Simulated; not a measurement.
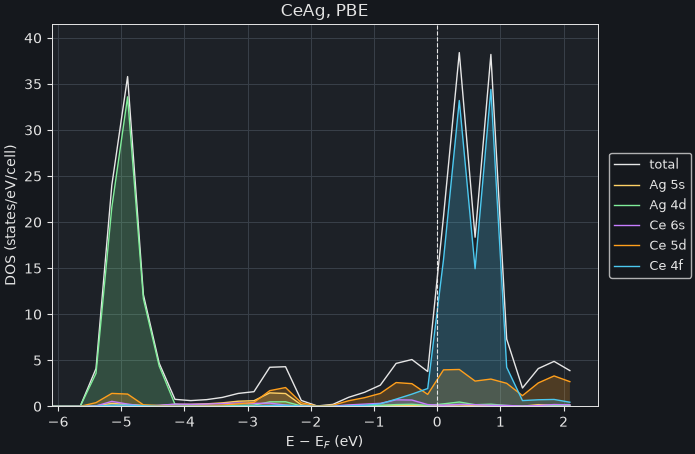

Density of states. Energies are counted from the Fermi level. The partial curves are projected on Löwdin-orthogonalised atomic shells.

Structure: CeAg, space group Pm-3m, 4 atoms in the cell, a database entry, rescaled.

Method: DFT with PBE, PAW plane waves, spin-polarised, 6×6×6 k mesh, 420 eV cutoff, Fermi-Dirac smearing of 0.1 eV.

> Metal or insulator, and how many states lie at the Fermi level?

It is a metal. The density of states at the Fermi level isn't well fixed here: it changes fast, and within 0.3 eV it runs from 3.8 to 35 per eV and cell.

> Where is the centre of the Ag 4d band?

Over the range shown, the centre of the Ag 4d weight lies 4.7 eV below the Fermi level, and the shell is essentially full.

This magnetic state lies 9 meV an atom above the lowest one found.

Run time: the run behind this (4 atoms in its input) took 48 s (wall time) on one thread (processor not recorded). The program was a development build.
